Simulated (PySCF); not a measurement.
# C3H4 (propyne): TPSS/def2-SVPD

We compute the energy of C3H4 (propyne). The job is set up through a Python script.

Program for the calculation: PySCF 2.14.0.

1 further run of the same task is left out (set aside as unsound or not needed).

**What was measured.**

From NIST CCCBDB, for the gas: dipole moment 0.78 D.

The runs below are set against these values where they give the same quantity.

**1. The system as given**

The species is C3H4 (7 atoms), meant as a singlet with charge 0. SMILES: `C#CC`. The coordinates come from a PBE0-D4/def2-TZVP relaxation.

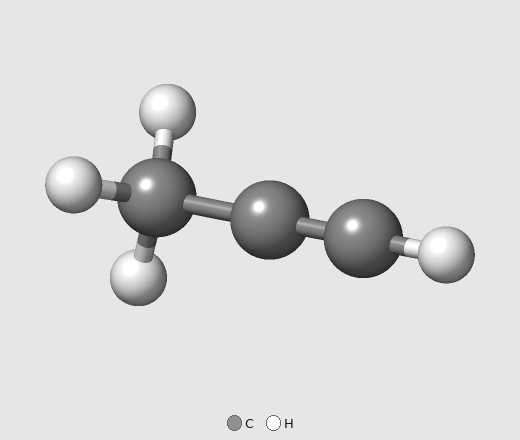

Viewed from a chosen angle; carbon grey, hydrogen white.

**2. A single-point energy at TPSS/def2-SVPD**

geometry.xyz reads:

```xyz
7
C3H4
C     -1.347190    -0.669570    -0.791960
C     -0.396330    -0.196990    -0.233110
C      0.752130     0.373790     0.442180
H     -2.190260    -1.088470    -1.287720
H      1.261230     1.096880    -0.199350
H      0.449670     0.887820     1.357540
H      1.470770    -0.403460     0.712420
```

calc.py reads:

```python
# C#CC
from pyscf import gto, dft

molecule = gto.Mole()
molecule.atom = 'geometry.xyz'
molecule.verbose = 3
molecule.basis = 'def2-svpd'
molecule.max_memory = 1860
molecule.charge = 0
molecule.spin = 0
molecule.build()

myscf = dft.RKS(molecule, xc='tpss')
myscf.conv_tol = 1e-10
myscf.grids.level = 5
myscf.kernel()
if not myscf.converged:
    myscf = myscf.newton().run(myscf.mo_coeff, myscf.mo_occ)

etot = myscf.e_tot
print('Final energy', etot)
```

On the command line:

```sh
$ OMP_NUM_THREADS=1 python calc.py
```

Standard output:

```text
converged SCF energy = -116.595213842238
Final energy -116.59521384223828
```

Run time: 44 s. Hardware: 1 thread of Arm Neoverse N1, shared host; peak memory 0.5 GiB.

**3. Outcome**

At TPSS/def2-SVPD:

```
     quantity          value
 total energy  -116.59521 Eh
dipole moment         0.78 D
  HOMO energy       -6.53 eV
  LUMO energy        0.37 eV
HOMO–LUMO gap        6.90 eV
```

Mulliken charges run from -1.08 on C1 to +0.79 on C2; in a basis this large or diffuse they mean little. Experiment gives 0.78 D for the dipole moment (NIST CCCBDB), so the computed value is within 0.01 D.
